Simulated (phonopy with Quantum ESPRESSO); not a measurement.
# Sn: zone-centre modes as displacements

Sn in the tetragonal space group I4₁/amd. The arrows show how the atoms move in two of the vibrations at the zone centre; half a period later all arrows turn round. Modes computed with LDA in Quantum ESPRESSO and phonopy by finite displacements in a 2 × 2 × 2 supercell (6 × 6 × 6 k-points for the unit cell).

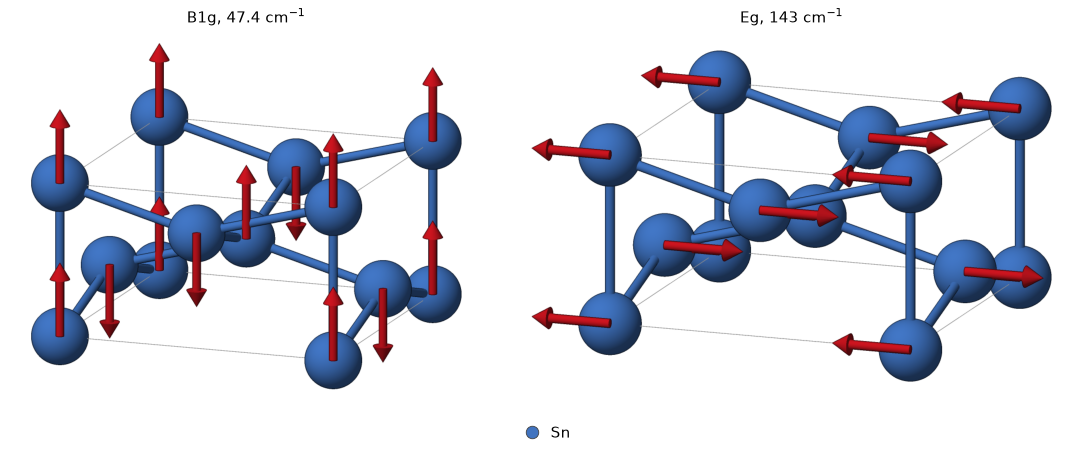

The B1g mode at 47.4 cm⁻¹. The Eg mode at 143 cm⁻¹ is twofold, so the motion can also point elsewhere.

The run (Quantum ESPRESSO, forces on displaced supercells, LDA, Sn, 2 atoms in the unit cell, k-mesh 6×6×6, supercell 2×2×2) took 13 min on 16 threads of Arm Neoverse V2, shared host.

[This study's Quantum ESPRESSO runs used version 7.5.]
